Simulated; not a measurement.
**AlAs (F-43m): modes against biaxial strain in the (111) plane**

Wanted: the shifts of the zone-centre modes of AlAs (F-43m) with strain.

Program: an electronic-structure code. Level of theory: DFT PBE, scalar-relativistic, plane waves, PAW; PAW set soft_1. Results are calculated unless marked as measured.

**1. The structure**

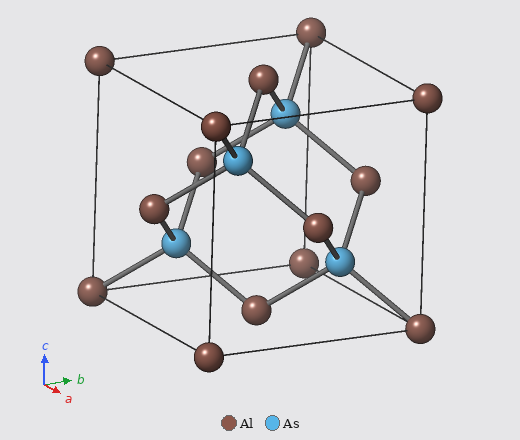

The cell as given, slightly off an axis (aluminium brown, arsenic blue). This picture shows the conventional cell, with its axes. Bonds to atoms that aren't drawn are left out. Some periodic images of atoms are drawn too.

Coordinates:

```cif
data_structure
_symmetry_space_group_name_H-M 'F-43m'
_symmetry_Int_Tables_number 216
_cell_length_a 5.6608
_cell_length_b 5.6608
_cell_length_c 5.6608
_cell_angle_alpha 90.000
_cell_angle_beta 90.000
_cell_angle_gamma 90.000
_cell_volume 181.40
loop_
_atom_site_label
_atom_site_type_symbol
_atom_site_symmetry_multiplicity
_atom_site_Wyckoff_symbol
_atom_site_fract_x
_atom_site_fract_y
_atom_site_fract_z
_atom_site_occupancy
Al1 Al 4 a 0.00000 0.00000 0.00000 1
As1 As 4 c 0.25000 0.25000 0.25000 1
```

**2. Bringing the structure to rest**

The cell and atoms are relaxed, since residual forces and stress would shift the frequencies.

Input file input.yaml:

```yaml
crystal:
  lattice:
    - [0.0, 2.8304, 2.8304]
    - [2.8304, 0.0, 2.8304]
    - [2.8304, 2.8304, 0.0]
  atoms:
    - { symbol: Al, position: [0.0, 0.0, 0.0] }
    - { symbol: As, position: [0.75, 0.75, 0.75] }
kpoints:
  mp_grid: { grid: [8, 8, 8] }
hamiltonian:
  xc: pbe
  pseudopotentials: { kind: paw, paw: { folder: soft_1 } }
scf:
  occupations: { method: gaussian, width: 0.02 }
output:
  forces: true
  stress: true
  eigenvalues: true
relax:
  adjacent_minimum: "off"
  f_tol: 0.005
  max_steps: 80
  cell: { stress_tol: 0.05 }
```

On the command line:

```
> dft run input.yaml --threads 4 --pin off --max-ram 10240MiB --backend cpu --events-out ev --progress --plain --runs-dir out
```

Numbers of over 12 decimals in the logs are rounded to 6 here.

Log:

```text
Engine: dft, x86_64-unknown-linux-gnu
Pseudopotentials: kind: paw
Pseudopotential: Al, paw, valence charge 3, recommended cutoff 420 eV (normal), soft_1/Al.paw
Pseudopotential: As, paw, valence charge 15, recommended cutoff 420 eV (normal), soft_1/As.paw
Functional definition: PBE
  parameter kappa = 0.804
  parameter beta = 0.066725
  exchange = pbe_x(kappa = kappa, mu = beta*pi^2/3)
  correlation = pbe_c(beta = beta)
Crystal: 2 atoms, lattice volume = 45.350 Å³
Basis set: ecut = 420 eV, 893 PW (Γ), exchange–correlation on 54×54×54 points (8 copies of the dense FFT grid, shifted against one another)
Bands: 13, of which v1, the nominal top of the filled ones, is band 9 counted from 1 (8 counted from 0)
Symmetry: 24 space group operations
Space group: F-43m (ITA 216), of the structure as read, at distance tolerance 3.6e-5 Å
k-points: 29 of 512 (time reversal used)
Non-local potential: Al, projectors of the file, l = 0: 2, l = 1: 2, l = 2: 1
Non-local potential: As, projectors of the file, l = 0: 2, l = 1: 2, l = 2: 3, l = 3: 1
PAW form: soft (Blöchl's): semilocal exchange-correlation on the pseudo side does not see the compensation charge
PAW one-centre angular grid: Al, 110 points (default); XC on 64 Gauss nodes
PAW one-centre angular grid: As, 590 points (default); XC on 64 Gauss nodes
Initial density: superposition of atomic densities (chi_scale 0.1, normalization cell, long waves kept (reshape's long-wave potential 0.00 eV rms))
Initial wavefunctions: pseudopotential atomic-orbital guess
Functional: x = pbe(κ = 0.804, μ = 0.219515), c = pbe(β = 0.066725)
SCF iter   1: F=—  HF=-5394.738743 eV  |F-HF|=—  |Δ(HF+E_count)|=         —  Δρ=3.65e-2  dr2=6.77e-1  ethr=3.10e-3  ⟨swp⟩=5.9  Hψ=2308  notcnv=0
preconditioner: auto → none  [insulator: Δε(μ)=1.808 eV  Ē_g=10.102 eV  σ=0.020 eV  W_gap=1.00  n_scr=14 (ndim 8)  ℏωp=15.6 eV  f_vac=0.000  D(μ)=0.00/eV (n_scr^D=0)  ε∞_Penn≈3.4]
SCF iter   2: F=—  HF=-5394.621606 eV  |F-HF|=—  |Δ(HF+E_count)|=   1.17e-1  Δρ=1.68e-2  dr2=9.46e-2  ethr=3.10e-3  ⟨swp⟩=2.1  Hψ=734  notcnv=0
SCF iter   3: F=—  HF=-5394.612699 eV  |F-HF|=—  |Δ(HF+E_count)|=   8.91e-3  Δρ=4.25e-3  dr2=9.41e-3  ethr=5.26e-4  ⟨swp⟩=3.0  Hψ=754  notcnv=0
SCF iter   4: F=—  HF=-5394.609955 eV  |F-HF|=—  |Δ(HF+E_count)|=   2.74e-3  Δρ=8.24e-4  dr2=1.61e-4  ethr=5.23e-5  ⟨swp⟩=2.1  Hψ=757  notcnv=0
SCF iter   5: F=—  HF=-5394.610002 eV  |F-HF|=—  |Δ(HF+E_count)|=   4.76e-5  Δρ=2.01e-4  dr2=7.18e-6  ethr=8.94e-7  ⟨swp⟩=2.6  Hψ=490  notcnv=0
SCF iter   6: F=—  HF=-5394.610025 eV  |F-HF|=—  |Δ(HF+E_count)|=   2.30e-5  Δρ=2.37e-5  dr2=1.27e-7  ethr=3.99e-8  ⟨swp⟩=2.2  Hψ=472  notcnv=0
SCF iter   7: F=-5394.610025 eV  HF=-5394.610025 eV  |F-HF|=1.89e-10  |Δ(HF+E_count)|=   1.87e-7  Δρ=1.76e-6  dr2=1.63e-9  ethr=5.56e-10  ⟨swp⟩=5.1  Hψ=1791  notcnv=0
SCF 1 converged in 7 iterations: F = -5394.610025 eV  dr2 = 1.63e-9
  greatest PAW one-centre occupation: 0.999 electrons in one spin orbital (limit 2), on the As atom at site 1 (counted from 0), in its partial waves of l = 2
relax step   1: F+E_penalty+E_count = -5394.61002543 eV  Δ(F+E_penalty+E_count) = +0.000e0 eV  max|allowed force component| = 1.041e-16 eV/Å  Δτ_max = 0.0000 Å  P = +2.573 GPa  Ω = 45.350 Å³  (7 SCF iters, dr2 threshold 1.00e-7 eV, accepted)
Crystal: 2 atoms, lattice volume = 46.750 Å³
Basis set: ecut = 420 eV, 941 PW (Γ), exchange–correlation on 54×54×54 points (8 copies of the dense FFT grid, shifted against one another)
Initial density: handed on by an earlier stage of this run
Initial wavefunctions: those handed on with the density
iter 1 solved again at ethr=6.61e-6 eV; its pass at ethr=3.10e-3 eV (dr2=1.19e-3 eV) is discarded
SCF iter   1: F=—  HF=-5394.622534 eV  |F-HF|=—  |Δ(HF+E_count)|=         —  Δρ=1.29e-3  dr2=1.18e-3  ethr=6.61e-6  ⟨swp⟩=1.2  Hψ=2710  notcnv=0
preconditioner: auto → none  [insulator: Δε(μ)=1.487 eV  Ē_g=9.755 eV  σ=0.020 eV  W_gap=1.00  n_scr=14 (ndim 8)  ℏωp=15.4 eV  f_vac=0.010  D(μ)=0.00/eV (n_scr^D=0)  ε∞_Penn≈3.5]
SCF iter   2: F=—  HF=-5394.622309 eV  |F-HF|=—  |Δ(HF+E_count)|=   2.24e-4  Δρ=5.63e-4  dr2=1.68e-4  ethr=6.56e-6  ⟨swp⟩=2.2  Hψ=487  notcnv=0
SCF iter   3: F=—  HF=-5394.622317 eV  |F-HF|=—  |Δ(HF+E_count)|=   7.87e-6  Δρ=1.36e-4  dr2=1.64e-5  ethr=9.33e-7  ⟨swp⟩=2.8  Hψ=648  notcnv=0
SCF iter   4: F=—  HF=-5394.622313 eV  |F-HF|=—  |Δ(HF+E_count)|=   4.65e-6  Δρ=4.04e-5  dr2=4.95e-7  ethr=9.10e-8  ⟨swp⟩=2.0  Hψ=638  notcnv=0
SCF iter   5: F=-5394.622313 eV  HF=-5394.622313 eV  |F-HF|=1.35e-8  |Δ(HF+E_count)|=   5.56e-7  Δρ=5.97e-6  dr2=1.14e-8  ethr=1.11e-9  ⟨swp⟩=5.5  Hψ=1752  notcnv=0
SCF 2 converged in 5 iterations: F = -5394.622313 eV  dr2 = 1.14e-8
relax step   2: F+E_penalty+E_count = -5394.62231323 eV  Δ(F+E_penalty+E_count) = -1.229e-2 eV  max|allowed force component| = 2.886e-17 eV/Å  Δτ_max = 0.0000 Å  P = +0.337 GPa  Ω = 46.750 Å³  energy of the carried Pulay correction = -1.723e-4 eV  (5 SCF iters, dr2 threshold 2.00e-7 eV, accepted)
Crystal: 2 atoms, lattice volume = 46.968 Å³
iter 1 solved again at ethr=1.62e-7 eV; its pass at ethr=3.10e-3 eV (dr2=2.92e-5 eV) is discarded
SCF iter   1: F=—  HF=-5394.622521 eV  |F-HF|=—  |Δ(HF+E_count)|=         —  Δρ=1.93e-4  dr2=2.71e-5  ethr=1.62e-7  ⟨swp⟩=2.0  Hψ=2612  notcnv=0
preconditioner: auto → none  [insulator: Δε(μ)=1.502 eV  Ē_g=9.735 eV  σ=0.020 eV  W_gap=1.00  n_scr=14 (ndim 8)  ℏωp=15.3 eV  f_vac=0.007  D(μ)=0.00/eV (n_scr^D=0)  ε∞_Penn≈3.5]
SCF iter   2: F=—  HF=-5394.622529 eV  |F-HF|=—  |Δ(HF+E_count)|=   7.31e-6  Δρ=8.55e-5  dr2=3.92e-6  ethr=1.51e-7  ⟨swp⟩=2.4  Hψ=485  notcnv=0
SCF iter   3: F=—  HF=-5394.622529 eV  |F-HF|=—  |Δ(HF+E_count)|=  9.80e-10  Δρ=2.15e-5  dr2=4.13e-7  ethr=2.18e-8  ⟨swp⟩=3.0  Hψ=651  notcnv=0
SCF iter   4: F=-5394.622529 eV  HF=-5394.622529 eV  |F-HF|=1.13e-8  |Δ(HF+E_count)|=   9.33e-8  Δρ=6.25e-6  dr2=1.21e-8  ethr=1.11e-9  ⟨swp⟩=5.4  Hψ=1854  notcnv=0
SCF 3 converged in 4 iterations: F = -5394.622529 eV  dr2 = 1.21e-8
relax step   3: F+E_penalty+E_count = -5394.62252859 eV  Δ(F+E_penalty+E_count) = -2.154e-4 eV  max|allowed force component| = 4.152e-17 eV/Å  Δτ_max = 0.0000 Å  P = +0.019 GPa  Ω = 46.968 Å³  energy of the carried Pulay correction = -1.987e-4 eV  (4 SCF iters, dr2 threshold 2.00e-7 eV, accepted)
Basis set: ecut = 420 eV, 941 PW (Γ), exchange–correlation on 60×60×60 points (8 copies of the dense FFT grid, shifted against one another)
Initial wavefunctions: pseudopotential atomic-orbital guess (no wavefunctions were taken with the density)
iter 1 solved again at ethr=1.58e-7 eV; its pass at ethr=3.10e-3 eV (dr2=2.84e-5 eV) is discarded
SCF iter   1: F=—  HF=-5394.622765 eV  |F-HF|=—  |Δ(HF+E_count)|=         —  Δρ=2.95e-5  dr2=5.69e-8  ethr=1.58e-7  ⟨swp⟩=3.0  Hψ=3283  notcnv=0
preconditioner: auto → none  [insulator: Δε(μ)=1.504 eV  Ē_g=9.736 eV  σ=0.020 eV  W_gap=1.00  n_scr=14 (ndim 8)  ℏωp=15.3 eV  f_vac=0.006  D(μ)=0.00/eV (n_scr^D=0)  ε∞_Penn≈3.5]
SCF iter   2: F=—  HF=-5394.622758 eV  |F-HF|=—  |Δ(HF+E_count)|=   7.12e-6  Δρ=1.53e-5  dr2=1.71e-8  ethr=3.16e-10  ⟨swp⟩=2.0  Hψ=638  notcnv=0
SCF iter   3: F=—  HF=-5394.622759 eV  |F-HF|=—  |Δ(HF+E_count)|=   1.18e-6  Δρ=3.01e-6  dr2=8.16e-10  ethr=9.49e-11  ⟨swp⟩=2.0  Hψ=493  notcnv=0
SCF iter   4: F=—  HF=-5394.622759 eV  |F-HF|=—  |Δ(HF+E_count)|=   4.65e-8  Δρ=4.63e-7  dr2=6.84e-11  ethr=4.53e-12  ⟨swp⟩=2.0  Hψ=638  notcnv=0
SCF iter   5: F=-5394.622759 eV  HF=-5394.622759 eV  |F-HF|=1.46e-11  |Δ(HF+E_count)|=  5.42e-10  Δρ=1.11e-7  dr2=4.29e-12  ethr=1.00e-12  ⟨swp⟩=5.9  Hψ=1495  notcnv=0
SCF 4 converged in 5 iterations: F = -5394.622759 eV  dr2 = 4.29e-12
relax step   4: F+E_penalty+E_count = -5394.62275946 eV  Δ(F+E_penalty+E_count) = -2.309e-4 eV  max|allowed force component| = 3.892e-17 eV/Å  Δτ_max = 0.0000 Å  P = +0.026 GPa  Ω = 46.968 Å³  stress off target by 2.63e-2 GPa  SCF on the basis re-selected at this cell (its energy is not comparable with the rows above)  (5 SCF iters)
basis re-selected at this cell: Δ(F+E_penalty+E_count) = -2.309e-4 eV, ΔP = +0.008 GPa vs the last step (what re-selecting the basis moved, of the pressure what is left beyond the Pulay correction that the steps carried, after the strain that the cell walked since its last selection, with what the two solves' SCF thresholds leave and, on support functions, any second-order correction that the steps lacked; it is no measure of the basis error at this ecutwfc). The dense FFT grid was sized anew with the basis: this SCF ran on 30×30×30 points, the steps before it on 27×27×27, so part of this shift can come from that change (see relax.cell in the input reference). [rest of the remark cut]
SCF converged after 5 iterations
Free energy (F): -5394.622759 eV
Harris-Foulkes:  -5394.622759 eV  (|F-HF|=1.46e-11)
Internal energy: -5394.622759 eV  (E = F + TS)
E sigma→0 (E₀):  -5394.622759 eV
Fermi energy:    6.492907 eV
--- Per-component energies (eV) ---
  E_band       = -277.010731
  E_kinetic    = 119.970521
  E_local      = -2407.033426  (includes V_loc(G=0)·N_el)
  E_nonlocal   = -383.268801
  E_hartree    = 1305.981457
  E_xc         = -107.892820
  E_vxc        = -102.655823  (∫ρ·V_xc dr)
  E_paw        = -2482.970341  (= ΣΔE_a)
  E_vpaw       = -115.986200  (= ΣTr[D̂ρ^β])
  E_aug_tail   = -0.000006  (compensation charges beyond the density's cutoff)
  E_ewald      = -1439.409343
  E_smearing   = -0.000000  (= −TS)
  E_closure    = 0.000000  (closes the sum)
  Σ components = -5394.622759   (vs F -5394.622759, Δ=0.00e0)
--- Forces (eV/Å), atoms counted from 1 ---
  atom   1  Al     0.00000000     0.00000000     0.00000000
  atom   2  As     0.00000000     0.00000000     0.00000000
  max |Σ_I F_I| component: 7.94e-17 eV/Å
--- Stress (GPa, compression-positive) ---
        0.026310       0.000000       0.000000
        0.000000       0.026310       0.000000
        0.000000       0.000000       0.026310
  P = ⅓ Tr σ = 0.0263 GPa (0.263 kbar)
--- Band table (eV; the first three rows and the last of 29) ---
  k-point 0: bands = [... 5 lower, -5.9283, 5.7412, 5.7412, 5.7412, 7.5226, 9.9837, 9.9837, 9.9837]
  k-point 1: bands = [... 5 lower, -5.7827, 4.3193, 5.5866, 5.5866, 8.3256, 10.2558, 10.2558, 10.3358]
  k-point 2: bands = [... 5 lower, -5.3803, 2.4234, 5.2801, 5.2801, 8.2163, 10.5989, 10.5989, 11.9915]
  k-point 28: bands = [... 5 lower, -4.0507, 0.7578, 2.7043, 3.0433, 10.0573, 11.2086, 11.3266, 11.7675]
--- Relaxed structure (3 steps of the walk, 3 accepted, 1 SCFs on fresh bases) ---
  F+E_penalty+E_count = -5394.62275946 eV   max|allowed force component| = 3.892e-17 eV/Å   (the final SCF, on the basis selected at the relaxed cell)
  cell:  # Å, volume = 46.9683 Å³
    - [0, 2.863684, 2.863684]
    - [2.863684, 0, 2.863684]
    - [2.863684, 2.863684, 0]
  atoms:
    - { symbol: Al, position: [0, 0, 0] }
    - { symbol: As, position: [0.750000, 0.750000, 0.750000] }
```

Run time: 2.3 s. Hardware: 4 threads of Intel Xeon Platinum 8375C at 2.90GHz (Ice Lake), shared host; peak memory 0.38 GiB.

Step by step:

```csv
step,energy less that of the first step (eV),largest force component (eV/Å),pressure (GPa),volume (Å³)
1,0.0000,0.0000,2.57,45.35
2,-0.0123,0.0000,0.34,46.75
3,-0.0125,0.0000,0.02,46.97
4*,-0.0127,0.0000,0.03,46.97
```

Relaxation steps marked * repeat the geometry before them on a plane-wave basis chosen anew for their cell, so energy and pressure can jump there.

Forces are held to the 24 operations that the run works with; a distortion that breaks them can't arise in this run.

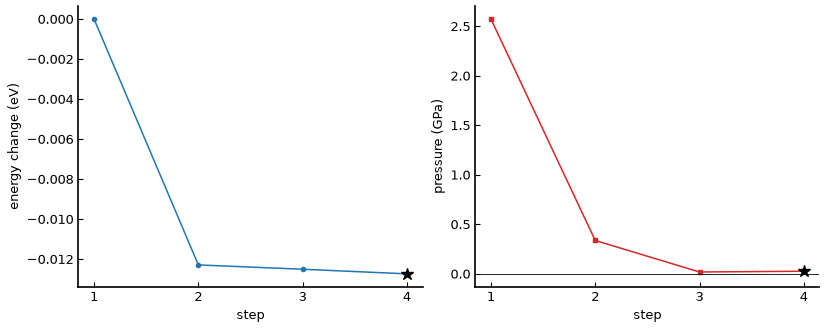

Energy and pressure along the relaxation. Stars mark steps on a basis chosen anew.

```csv
"conventional cell, symmetrised",before,after,change
a (Å),5.661,5.727,+1.2 %
b (Å),5.661,5.727,+1.2 %
c (Å),5.661,5.727,+1.2 %
volume (Å³/atom),22.67,23.48,+3.6 %
```

The relaxed structure:

```
Al As
1.0
     0.00000    2.86368    2.86368
     2.86368    0.00000    2.86368
     2.86368    2.86368    0.00000
Al As
1 1
Direct
  0.00000 0.00000 0.00000
  0.75000 0.75000 0.75000
```

Numbers from this step:

```yaml
pressure: 0.02631 GPa
gap_on_the_k_mesh: 1.503 eV
volume_per_atom: 23.48 Å³
```

In this step the volume went from 22.67 to 23.48 Å³/atom.

**3. Tight relaxation**

A first tight relaxation and response on 8×8×8 k points, not shown, drew a warning on the mesh, so the tight relaxation is repeated on 12×12×12 points.

input.yaml, the sections that differ from step 2:

```yaml
crystal:
  lattice:
    - [0.0, 2.8640192808, 2.8640192808]
    - [2.8640192808, 0.0, 2.8640192808]
    - [2.8640192808, 2.8640192808, 0.0]
  atoms:
    - { symbol: Al, position: [0.0, 0.0, 0.0] }
    - { symbol: As, position: [0.75, 0.75, 0.75] }
kpoints:
  mp_grid: { grid: [12, 12, 12] }
scf:
  occupations: { method: fixed }
relax:
  adjacent_minimum: "off"
  f_tol: 0.001
  max_steps: 60
  cell: { stress_tol: 0.01 }
# hamiltonian, output: as in step 2
```

Log:

```text
[...]
Crystal: 2 atoms, lattice volume = 46.985 Å³
Basis set: ecut = 420 eV, 941 PW (Γ), exchange–correlation on 60×60×60 points (8 copies of the dense FFT grid, shifted against one another)
Bands: 13, of which v1, the nominal top of the filled ones, is band 9 counted from 1 (8 counted from 0)
Symmetry: 24 space group operations
[...]
k-points: 72 of 1728 (time reversal used)
[...]
k-point 71: bands = [... 5 lower, -4.0550, 0.7545, 2.7011, 3.0400, 10.0528, 11.2024, 11.3213, 11.7629]
--- Relaxed structure (1 steps of the walk, 1 accepted, 1 SCFs on fresh bases) ---
[...]
cell:  # Å, volume = 46.9848 Å³
    - [0.0, 2.8640192808, 2.8640192808]
    - [2.8640192808, 0.0, 2.8640192808]
    - [2.8640192808, 2.8640192808, 0.0]
  atoms:
    - { symbol: Al, position: [0.0, 0.0, 0.0] }
    - { symbol: As, position: [0.750000, 0.750000, 0.750000] }
[key lines of the parts left out:]
SCF converged after 6 iterations
Free energy (F): -5394.624367 eV
Fermi energy:    5.736434 eV
P = ⅓ Tr σ = 0.0062 GPa (0.062 kbar)
```

Run time: 2.2 s. Hardware: 4 threads; peak memory 0.42 GiB.

Little changed from the start: no atom moved by 0.005 Å and no cell edge by 0.1 %.

Numbers from this step:

```
pressure          : 0.006168 GPa
gap on the k-mesh : 1.505 eV
volume per atom   : 23.49 Å³
```

The forces vanish by symmetry and the pressure is 0.006 GPa, within the tolerances set. The cell now holds 23.49 Å³/atom.

[end of part 1 of 3]

[Logs are printed without paths, hosts, clocks, repeated set-up lines and the standing remarks that a program may print on its own settings, such as how far it seeks lower states.]

[Hosts, paths, dates, database ids (printed as entryN), source tags and the programs' standing remarks are cut or masked in the printed files.]
